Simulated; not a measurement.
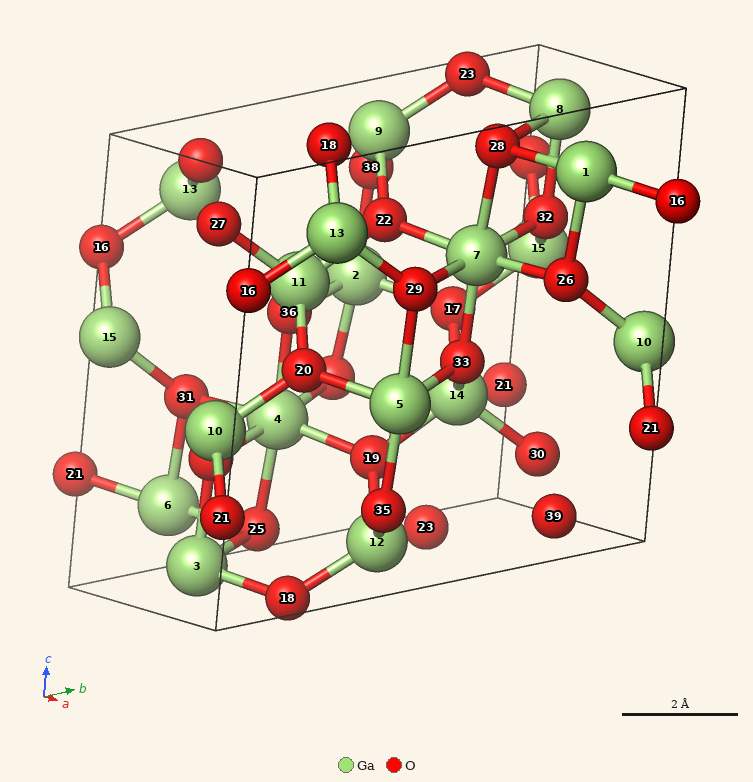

*The input geometry (ball-and-stick view of the cell of the calculation, seen slightly off an axis; atoms are numbered from 1 in the order of the input). An atom can appear more than once, as a periodic image.*

# Run report: Ga5O8, geometry relaxation (part 1 of 3)

Ga5O8 (defect cell, 39 atoms in the cell), computed with DFT PBEsol, scalar-relativistic, plane waves, PAW, spin-polarised.

The structure derives from a Materials Project entry. It belongs to a series of runs on one base structure; here: Ga vacancy (site i), charge +0, atoms relaxed at the host's cell, started again with a moment of 1 μB. Figures and captions count atoms from 1; the log counts them from 0 in places.

What the program printed
```
Engine: dft, x86_64-unknown-linux-gnu
Pseudopotentials: kind: paw
Pseudopotential: Ga, paw, valence charge 13, recommended cutoff 420 eV (normal), Ga.paw
Pseudopotential: O, paw, valence charge 6, recommended cutoff 420 eV (normal), O.paw
Functional definition: PBEsol
  exchange = pbesol_x
  correlation = pbesol_c
Crystal: 39 atoms, lattice volume = 422.394 Å³
Basis set: ecut = 420 eV, 8239 PW (Γ), exchange–correlation on 108×108×120 points (8 copies of the dense FFT grid, shifted against one another)
Bands: 209, of which v1, the nominal top of the filled ones, is band 170 counted from 1 (169 counted from 0)
Symmetry: 1 space group operations
Space group: P1 (ITA 1), of the structure as read, at distance tolerance 7.5e-5 Å
Magnetic group: BNS 1.1 (UNI 1), of the structure as read, at distance tolerance 7.5e-5 Å
k-points: 4 of 8 (time reversal used)
Non-local potential: Ga, projectors of the file, l = 0: 2, l = 1: 2, l = 2: 3, l = 3: 1
Non-local potential: O, projectors of the file, l = 0: 2, l = 1: 2, l = 2: 1
PAW form: soft (Blöchl's): semilocal exchange-correlation on the pseudo side does not see the compensation charge
PAW frozen core: Ga, regenerated for the run's functional, and the local potential with it (the file was generated under x = pbe(κ = 0.804, μ = 0.2195149727645171), c = pbe(β = 0.06672455060314922))
PAW frozen core: O, regenerated for the run's functional, and the local potential with it (the file was generated under x = pbe(κ = 0.804, μ = 0.2195149727645171), c = pbe(β = 0.06672455060314922))
PAW one-centre angular grid: Ga, 590 points (default); XC on 64 Gauss nodes
PAW one-centre angular grid: O, 110 points (default); XC on 64 Gauss nodes
Initial density: superposition of atomic densities (chi_scale 0.1, normalization cell, long waves kept (reshape's long-wave potential 0.34 eV rms))
Starting moments: Σ|m| = 1 μB on 4 of 39 sites
Initial wavefunctions: pseudopotential atomic-orbital guess
Functional: x = pbesol(κ = 0.804, μ = 0.12345679012345678), c = pbesol(β = 0.046)
SCF iter   1: F=—  HF=-69623.839795 eV  |F-HF|=—  |Δ(HF+E_count)|=         —  Δρ=5.87e-2 (↑5.78e-2 ↓5.87e-2)  dr2=3.63e1  dr2_m=3.28e-1  M=1.000 μB ∫|m|=1.139 μB  β_m=0.30  ethr=3.10e-3  ⟨swp⟩=6.0  Hψ=5850  notcnv=0  defer=17
preconditioner: auto → Resta (q_TF=auto, 2.630 Å⁻¹)  ε∞=4.3  [insulator: Δε(μ)=0.112 eV  Ē_g=18.445 eV  σ=0.010 eV  W_gap=1.00  n_scr=126 (ndim 8)  ℏωp=33.3 eV  f_vac=0.009  D(μ)=0.00/eV (n_scr^D=0)  ε∞_Penn≈4.3]
spin=Collinear: Resta preconditioning applied to the charge; magnetization (m = ρ↑ − ρ↓) channel mixes plain (no charge-response kernel on spin).
SCF iter   2: F=—  HF=-69618.867398 eV  |F-HF|=—  |Δ(HF+E_count)|=    4.97e0  Δρ=4.62e-2 (↑3.84e-2 ↓4.62e-2)  dr2=2.17e1  dr2_m=4.22e-1  M=1.904 μB ∫|m|=1.966 μB  β_m=0.30  ethr=3.10e-3  ⟨swp⟩=2.5  Hψ=3215  notcnv=0  defer=281
preconditioner: auto → Kerker (q_TF=auto, 2.630 Å⁻¹)  [metal: Δε(μ)=0.007 eV  Ē_g=18.026 eV  σ=0.010 eV  W_gap=0.34  n_scr=126 (ndim 8)  ℏωp=33.3 eV  f_vac=0.009  D(μ)=50.29/eV (n_scr^D=726)]
spin=Collinear: Kerker preconditioning applied to the charge; magnetization (m = ρ↑ − ρ↓) channel mixes plain (no charge-response kernel on spin).
SCF iter   3: F=—  HF=-69616.559025 eV  |F-HF|=—  |Δ(HF+E_count)|=    2.31e0  Δρ=3.28e-2 (↑2.73e-2 ↓3.28e-2)  dr2=8.18e0  dr2_m=6.73e-1  M=2.690 μB ∫|m|=2.745 μB  β_m=0.30  ethr=3.10e-3  ⟨swp⟩=2.0  Hψ=3146  notcnv=0  defer=270
SCF iter   4: F=—  HF=-69614.840622 eV  |F-HF|=—  |Δ(HF+E_count)|=    1.72e0  Δρ=2.65e-2 (↑1.45e-2 ↓2.65e-2)  dr2=4.62e0  dr2_m=7.10e-1  M=3.000 μB ∫|m|=3.088 μB  β_m=0.30  ethr=2.41e-3  ⟨swp⟩=3.0  Hψ=2564  notcnv=0  defer=270
SCF iter   5: F=—  HF=-69614.481892 eV  |F-HF|=—  |Δ(HF+E_count)|=   3.59e-1  Δρ=1.06e-2 (↑1.00e-2 ↓1.06e-2)  dr2=7.41e-1  dr2_m=2.23e-1  M=3.000 μB ∫|m|=3.107 μB  β_m=1.00  ethr=1.36e-3  ⟨swp⟩=2.0  Hψ=1970  notcnv=0  defer=273
SCF iter   6: F=—  HF=-69614.401355 eV  |F-HF|=—  |Δ(HF+E_count)|=   8.05e-2  Δρ=7.03e-3 (↑3.58e-3 ↓7.03e-3)  dr2=3.58e-1  dr2_m=4.39e-2  M=3.000 μB ∫|m|=3.206 μB  β_m=0.30  ethr=2.19e-4  ⟨swp⟩=2.0  Hψ=2634  notcnv=0  defer=273
SCF iter   7: F=—  HF=-69614.443300 eV  |F-HF|=—  |Δ(HF+E_count)|=   4.19e-2  Δρ=4.36e-3 (↑3.46e-3 ↓4.36e-3)  dr2=1.74e-1  dr2_m=1.56e-2  M=3.000 μB ∫|m|=3.218 μB  β_m=1.00  ethr=1.06e-4  ⟨swp⟩=2.0  Hψ=1556  notcnv=0  defer=273
SCF iter   8: F=—  HF=-69614.484844 eV  |F-HF|=—  |Δ(HF+E_count)|=   4.15e-2  Δρ=2.87e-3 (↑1.99e-3 ↓2.87e-3)  dr2=8.14e-2  dr2_m=7.16e-3  M=3.000 μB ∫|m|=3.245 μB  β_m=0.30  ethr=5.14e-5  ⟨swp⟩=2.5  Hψ=2834  notcnv=0  defer=274
SCF iter   9: F=—  HF=-69614.498040 eV  |F-HF|=—  |Δ(HF+E_count)|=   1.32e-2  Δρ=2.08e-3 (↑1.81e-3 ↓2.08e-3)  dr2=6.09e-2  dr2_m=2.27e-3  M=3.000 μB ∫|m|=3.249 μB  β_m=0.30  ethr=2.40e-5  ⟨swp⟩=2.4  Hψ=2619  notcnv=0  defer=274
SCF iter  10: F=—  HF=-69614.501873 eV  |F-HF|=—  |Δ(HF+E_count)|=   3.83e-3  Δρ=3.71e-3 (↑8.99e-4 ↓3.71e-3)  dr2=7.60e-2  dr2_m=1.72e-2  M=3.000 μB ∫|m|=3.258 μB  β_m=0.30  ethr=1.80e-5  ⟨swp⟩=2.4  Hψ=2632  notcnv=0  defer=274
SCF iter  11: F=—  HF=-69614.505777 eV  |F-HF|=—  |Δ(HF+E_count)|=   3.90e-3  Δρ=2.94e-3 (↑6.90e-4 ↓2.94e-3)  dr2=5.57e-2  dr2_m=9.84e-3  M=3.000 μB ∫|m|=3.261 μB  β_m=0.30  ethr=1.80e-5  ⟨swp⟩=2.0  Hψ=1514  notcnv=0  defer=274
SCF iter  12: F=—  HF=-69614.507553 eV  |F-HF|=—  |Δ(HF+E_count)|=   1.78e-3  Δρ=2.49e-3 (↑8.05e-4 ↓2.49e-3)  dr2=4.65e-2  dr2_m=4.31e-3  M=3.000 μB ∫|m|=3.261 μB  β_m=0.30  ethr=1.64e-5  ⟨swp⟩=2.4  Hψ=2621  notcnv=0  defer=274
SCF iter  13: F=—  HF=-69614.506514 eV  |F-HF|=—  |Δ(HF+E_count)|=   1.04e-3  Δρ=1.09e-3 (↑6.57e-4 ↓1.09e-3)  dr2=1.42e-2  dr2_m=6.76e-4  M=3.000 μB ∫|m|=3.263 μB  β_m=0.30  ethr=1.37e-5  ⟨swp⟩=1.9  Hψ=1672  notcnv=0  defer=274
SCF iter  14: F=—  HF=-69614.506584 eV  |F-HF|=—  |Δ(HF+E_count)|=   6.92e-5  Δρ=1.21e-3 (↑3.87e-4 ↓1.21e-3)  dr2=4.72e-3  dr2_m=2.22e-3  M=3.000 μB ∫|m|=3.267 μB  β_m=0.30  ethr=4.18e-6  ⟨swp⟩=2.0  Hψ=2614  notcnv=0  defer=274
SCF iter  15: F=—  HF=-69614.507000 eV  |F-HF|=—  |Δ(HF+E_count)|=   4.17e-4  Δρ=8.33e-4 (↑3.08e-4 ↓8.33e-4)  dr2=1.91e-3  dr2_m=1.10e-3  M=3.000 μB ∫|m|=3.268 μB  β_m=0.30  ethr=1.39e-6  ⟨swp⟩=2.0  Hψ=1992  notcnv=0  defer=274
Mixer restart at iter 15: flushing history
spin-set hold released at iteration 15 (site moments' squared step at or under half its running peak, from the soft ceiling on): the magnetisation degrees of freedom join the quasi-Newton model from the next iteration; the mixer history was flushed
SCF iter  16: F=—  HF=-69614.507337 eV  |F-HF|=—  |Δ(HF+E_count)|=   3.36e-4  Δρ=3.80e-4 (↑2.77e-4 ↓3.80e-4)  dr2=4.37e-4  dr2_m=3.37e-4  M=3.000 μB ∫|m|=3.269 μB  β_m=0.39  ethr=5.64e-7  ⟨swp⟩=2.0  Hψ=2019  notcnv=0  defer=274
preconditioner: auto → Resta (q_TF=auto, 2.630 Å⁻¹)  ε∞=4.7  [insulator: Δε(μ)=0.104 eV  Ē_g=17.324 eV  σ=0.010 eV  W_gap=1.00  n_scr=126 (ndim 8)  ℏωp=33.3 eV  f_vac=0.029  D(μ)=0.00/eV (n_scr^D=0)  ε∞_Penn≈4.7]
spin=Collinear: Resta preconditioning applied to the charge; magnetization (m = ρ↑ − ρ↓) channel mixes plain (no charge-response kernel on spin).
SCF iter  17: F=—  HF=-69614.507632 eV  |F-HF|=—  |Δ(HF+E_count)|=   2.95e-4  Δρ=7.44e-4 (↑1.86e-4 ↓7.44e-4)  dr2=2.33e-3  dr2_m=7.23e-4  M=3.000 μB ∫|m|=3.271 μB  β_m=0.17  ethr=1.29e-7  ⟨swp⟩=2.0  Hψ=2632  notcnv=0  defer=274
SCF iter  18: F=—  HF=-69614.507727 eV  |F-HF|=—  |Δ(HF+E_count)|=   9.58e-5  Δρ=2.63e-4 (↑1.49e-4 ↓2.63e-4)  dr2=2.98e-4  dr2_m=1.29e-4  M=3.000 μB ∫|m|=3.272 μB  β_m=0.37  ethr=1.29e-7  ⟨swp⟩=2.0  Hψ=2582  notcnv=0  defer=274
SCF iter  19: F=—  HF=-69614.507758 eV  |F-HF|=—  |Δ(HF+E_count)|=   3.11e-5  Δρ=1.84e-4 (↑6.80e-5 ↓1.84e-4)  dr2=1.66e-4  dr2_m=2.86e-5  M=3.000 μB ∫|m|=3.274 μB  β_m=0.42  ethr=8.78e-8  ⟨swp⟩=2.1  Hψ=2687  notcnv=0  defer=274
SCF iter  20: F=—  HF=-69614.507764 eV  |F-HF|=—  |Δ(HF+E_count)|=   5.74e-6  Δρ=1.24e-4 (↑2.47e-5 ↓1.24e-4)  dr2=5.08e-5  dr2_m=1.63e-5  M=3.000 μB ∫|m|=3.274 μB  β_m=0.57  ethr=4.91e-8  ⟨swp⟩=2.0  Hψ=2579  notcnv=0  defer=274
SCF iter  21: F=—  HF=-69614.507769 eV  |F-HF|=—  |Δ(HF+E_count)|=   4.92e-6  Δρ=7.85e-5 (↑1.65e-5 ↓7.85e-5)  dr2=3.71e-5  dr2_m=5.61e-6  M=3.000 μB ∫|m|=3.273 μB  β_m=0.57  ethr=1.50e-8  ⟨swp⟩=2.0  Hψ=2597  notcnv=0  defer=274
SCF iter  22: F=—  HF=-69614.507769 eV  |F-HF|=—  |Δ(HF+E_count)|=   1.46e-7  Δρ=5.52e-5 (↑1.02e-5 ↓5.52e-5)  dr2=1.95e-5  dr2_m=2.80e-6  M=3.000 μB ∫|m|=3.273 μB  β_m=0.55  ethr=1.10e-8  ⟨swp⟩=2.0  Hψ=2105  notcnv=0  defer=274
SCF iter  23: F=-69614.507768 eV  HF=-69614.507769 eV  |F-HF|=4.20e-7  |Δ(HF+E_count)|=   3.64e-7  Δρ=1.00e-5 (↑4.19e-6 ↓1.00e-5)  dr2=8.70e-7  dr2_m=9.45e-8  M=3.000 μB ∫|m|=3.274 μB  ethr=4.61e-9  ⟨swp⟩=17.4  Hψ=13973  notcnv=0
SCF 1 converged in 23 iterations: F = -69614.507768 eV  dr2 = 8.70e-7
  greatest PAW one-centre occupation: 0.998 electrons in one spin orbital (limit 2), on the Ga atom at site 3 (counted from 0), in its partial waves of l = 2
relax step   1: F+E_penalty+E_count = -69614.50776817 eV  Δ(F+E_penalty+E_count) = +0.000e0 eV  max|allowed force component| = 2.415e-2 eV/Å  Δτ_max = 0.0000 Å  (23 SCF iters, dr2 threshold 1.56e-5 eV, accepted)
Initial density: handed on by an earlier stage of this run
Starting moments: Σ|m| = 1 μB on 4 of 39 sites; this step starts from the density that it was given
Initial wavefunctions: those handed on with the density
iter 1 solved again at ethr=2.57e-10 eV; its pass at ethr=3.10e-3 eV (dr2=8.71e-7 eV) is discarded
SCF iter   1: F=—  HF=-69614.507769 eV  |F-HF|=—  |Δ(HF+E_count)|=         —  Δρ=1.00e-5 (↑4.19e-6 ↓1.00e-5)  dr2=8.70e-7  dr2_m=9.45e-8  M=3.000 μB ∫|m|=3.274 μB  β_m=0.30  ethr=2.57e-10  ⟨swp⟩=1.0  Hψ=3920  notcnv=0
preconditioner: auto → Resta (q_TF=auto, 2.630 Å⁻¹)  ε∞=4.7  [insulator: Δε(μ)=0.106 eV  Ē_g=17.313 eV  σ=0.010 eV  W_gap=1.00  n_scr=126 (ndim 8)  ℏωp=33.3 eV  f_vac=0.029  D(μ)=0.00/eV (n_scr^D=0)  ε∞_Penn≈4.7]
spin=Collinear: Resta preconditioning applied to the charge; magnetization (m = ρ↑ − ρ↓) channel mixes plain (no charge-response kernel on spin).
SCF iter   2: F=—  HF=-69614.507769 eV  |F-HF|=—  |Δ(HF+E_count)|=   4.55e-9  Δρ=1.12e-5 (↑3.52e-6 ↓1.12e-5)  dr2=5.85e-7  dr2_m=1.12e-7  M=3.000 μB ∫|m|=3.274 μB  β_m=0.31  ethr=2.57e-10  ⟨swp⟩=2.0  Hψ=1969  notcnv=0
SCF iter   3: F=—  HF=-69614.507769 eV  |F-HF|=—  |Δ(HF+E_count)|=   3.94e-8  Δρ=9.16e-6 (↑2.73e-6 ↓9.16e-6)  dr2=7.65e-7  dr2_m=7.75e-8  M=3.000 μB ∫|m|=3.274 μB  β_m=0.27  ethr=1.73e-10  ⟨swp⟩=2.0  Hψ=2572  notcnv=0
SCF iter   4: F=—  HF=-69614.507769 eV  |F-HF|=—  |Δ(HF+E_count)|=   1.07e-8  Δρ=5.33e-6 (↑1.94e-6 ↓5.33e-6)  dr2=1.43e-7  dr2_m=2.85e-8  M=3.000 μB ∫|m|=3.274 μB  β_m=0.32  ethr=1.73e-10  ⟨swp⟩=1.6  Hψ=1408  notcnv=0
iter 5 did not close the SCF: its close was put off for a magnetic moment that had not settled (scf_convergence_deferred on its scf_iter line)
SCF iter   5: F=-69614.507769 eV  HF=-69614.507769 eV  |F-HF|=5.75e-8  |Δ(HF+E_count)|=   4.29e-8  Δρ=3.64e-6 (↑8.95e-7 ↓3.64e-6)  dr2=9.43e-8  dr2_m=1.21e-8  M=3.000 μB ∫|m|=3.274 μB  β_m=0.28  ethr=2.95e-11  ⟨swp⟩=7.0  Hψ=8879  notcnv=0
SCF iter   6: F=-69614.507769 eV  HF=-69614.507769 eV  |F-HF|=8.88e-9  |Δ(HF+E_count)|=   4.69e-9  Δρ=1.41e-6 (↑6.85e-7 ↓1.41e-6)  dr2=1.82e-8  dr2_m=2.88e-9  M=3.000 μB ∫|m|=3.274 μB  ethr=2.78e-11  ⟨swp⟩=5.6  Hψ=8933  notcnv=0
SCF 2 converged in 6 iterations: F = -69614.507769 eV  dr2 = 1.82e-8
relax step   2: F+E_penalty+E_count = -69614.50776869 eV  Δ(F+E_penalty+E_count) = -5.133e-7 eV  max|allowed force component| = 2.457e-2 eV/Å  Δτ_max = 0.0000 Å  (6 SCF iters, accepted)
```

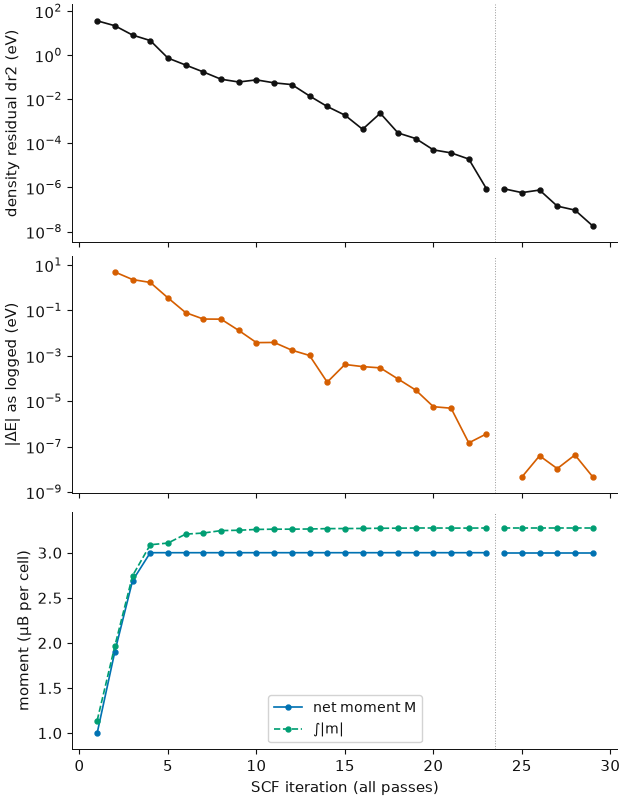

*Convergence of the self-consistent field: density residual dr2, size of the energy change and magnetic moment against the SCF iteration. The dotted lines part the SCF passes of the relaxation: geometry steps, rejected trials and re-solves on a re-selected basis.*

The passes take 23 and 6 iterations. The net moment goes from 1.0 to 3.0 μB per cell.

```
SCF converged after 6 iterations
Magnetization: 3.0000 μB (171.0000 up, 168.0000 down)
Absolute magnetization: 3.2702 μB (∫|ρ↑−ρ↓|, with the PAW one-centre terms)
Spin contamination: 0.0107 ħ² per cell (⟨S²⟩ above its minimum at these occupations)
Per-site moments (μB) at R_I (Å): [(-0.0016455506418218495, 0.7990750825358791), (-0.0001729340232646004, 0.8072104220808054), (-0.0015336479510939436, 0.7948028306141084), (-0.00017841588094903032, 0.8090729064653297), (-0.0004388139448054729, 0.7945019290726041), (8.376924333794234e-5, 0.7914389063681052), (0.00036392100718219685, 0.7990314539547286), (-0.0009089244360951732, 0.7954390387954047), (0.0013498001919777945, 0.7579029705541069), (0.0013315939740445979, 0.7584569594327608), (0.000816064072989891, 0.7559068500955486), (0.0006890133532494177, 0.7534605745157044), (0.000576417561408, 0.7545854575677428), (0.0002454577953036538, 0.7580382157983466), (0.0010985839200780235, 0.7553699817061587), (0.0529945440711367, 0.7594546199897458), (0.10086316299485025, 0.760166313082422), (0.04586318172779319, 0.7592476760796583), (0.1176637925456807, 0.7620377614840098), (0.02280128366460153, 0.7620881303847913), (0.516322968518629, 0.7584569594327608), (0.022148213172003734, 0.7611756801045464), (0.5305343100731464, 0.7592804804442388), (0.21720170162158817, 0.7945019290726041), (0.0077021609537880256, 0.7711727721149929), (0.008628541963282749, 0.7727224867693584), (0.011435483087152946, 0.7695938296381508), (0.04336416019562096, 0.7668337801758119), (0.022947089955477624, 0.7680888949405579), (0.042013675838483984, 0.7667225662825061), (0.03672173603471929, 0.7626383964248676), (0.03746440725324838, 0.7553699817061587), (0.008926351773407426, 0.7580382157983466), (0.030974784879613665, 0.7545854575677428), (0.04736084996340314, 0.7534605745157044), (0.04549911657713554, 0.7559068500955486), (0.01988665460540856, 0.7591659782961262), (0.01831832198592701, 0.7579029705541069), (0.6087610531640256, 0.8007162861621309)]
Free energy (F): -69614.507769 eV
Harris-Foulkes:  -69614.507769 eV  (|F-HF|=8.88e-9)
Internal energy: -69614.507769 eV  (E = F + TS)
E sigma→0 (E₀):  -69614.507769 eV
Fermi energy:    7.398340 eV
--- Per-component energies (eV) ---
  E_band       = -643.797005
  E_kinetic    = 5929.374981
  E_local      = -36278.588389  (includes V_loc(G=0)·N_el)
  E_nonlocal   = 7673.503893
  E_hartree    = 16182.362123
  E_xc         = -2745.146408
  E_vxc        = -3080.690447  (∫ρ·V_xc dr)
  E_paw        = -33033.308433  (= ΣΔE_a)
  E_vpaw       = -7252.176567  (= ΣTr[D̂ρ^β])
  E_aug_tail   = 0.056653  (compensation charges beyond the density's cutoff)
  E_ewald      = -27356.553766
  E_core_change = 13.791577  (= ΣΔE_core)
  E_smearing   = -0.000000  (= −TS)
  E_closure    = -0.000000  (closes the sum)
  Σ components = -69614.507769   (vs F -69614.507769, Δ=0.00e0)
```

Timing: the PBEsol relaxation behind this (39 atoms in its input) took 99 s on 4 threads of Intel Xeon Platinum 8375C (Ice Lake), with a peak memory of 2.1 GiB. The command was `dft run input.yaml --threads 4 --pin off --max-ram 10240MiB --backend cpu --events-out ev --progress --plain --runs-dir out`. The machine was shared, so the time is rough. The program was a development build.
